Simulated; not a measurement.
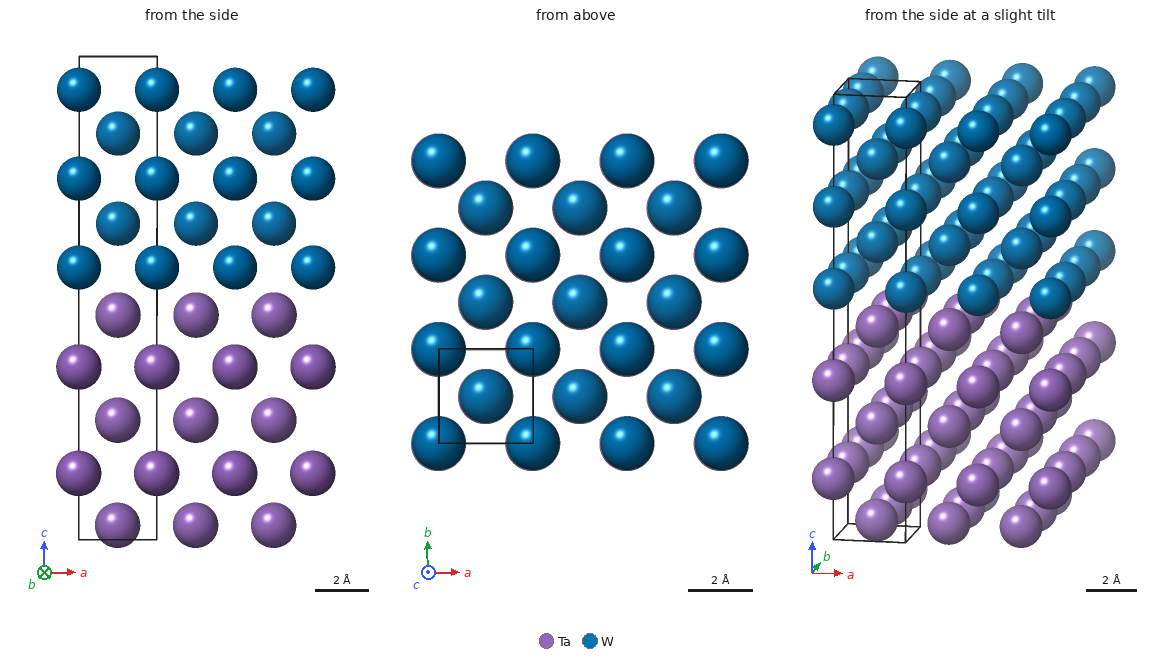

A spheres-only picture of a periodic stack of two materials, seen from the side, from above and from the side at a slight tilt; the box is the simulation cell in a reduced setting, and 3×3 cells are drawn in the plane (a layer on the cell's face shows at both ends).

> What are the two materials, and along which planes are they stacked?

Ta (1 0 0) (Fm-3m, 5 atoms) and W (1 0 0) (Fm-3m, 5 atoms).

> Give the in-plane cell and the period of the stack.

The in-plane vectors are 2.95 and 2.95 Å long, those of Ta, to which W is strained; the stack repeats after 18.3 Å.

The atoms and the stacking vector were relaxed with DFT PBEsol, scalar-relativistic, plane waves, PAW, the in-plane cell held. The two parents, named as they started, are listed structures, not always the stable forms, and thin layers can change their stacking on relaxation.

The PBEsol cell relaxation behind this (10 atoms in its input) took 2.3 min (wall time) on 2 threads of Intel Xeon Platinum 8488C (Sapphire Rapids), with a peak memory of 1.1 GiB. The host was shared, and the program was a development build.
